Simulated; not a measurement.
# Magnetic order in a calculation of MnHO₂

MnHO₂ (space group Pmn2₁, No. 31). Collinear spins, PBE. Red arrows stand for moments up, blue ones for moments down; the arrows' direction in space is only a way to draw them. Other atoms are drawn small. Thin lines mark a cell that repeats in the calculation.

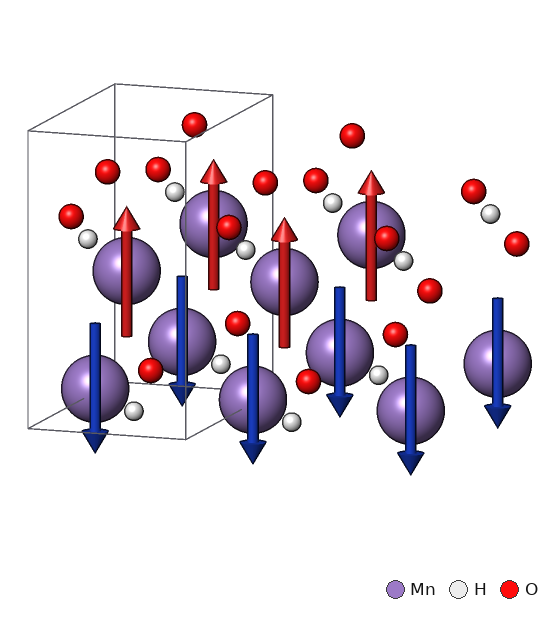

The Mn atoms carry 3.04 μB each, as the program attributes them to the atoms. Counted once each, as many moments point up as down, so the order is antiferromagnetic; the picture shows some atoms more than once. Seen from any one Mn atom, both Mn at 2.89 Å are parallel; all four Mn at 3.61 Å are antiparallel; all four Mn at 3.85 Å are antiparallel. Without a Hubbard U, PBE tends to make the moments of such a compound too small and may leave it a metal where the real one insulates. Whether this order is the lowest in energy takes runs of other orders to tell.

Run time: 11 s on 4 threads of Arm Neoverse V2, shared host (SCF, PBE, spin-polarised, MnHO2, 8 atoms, k-mesh 8×6×4, cutoff 420 eV).
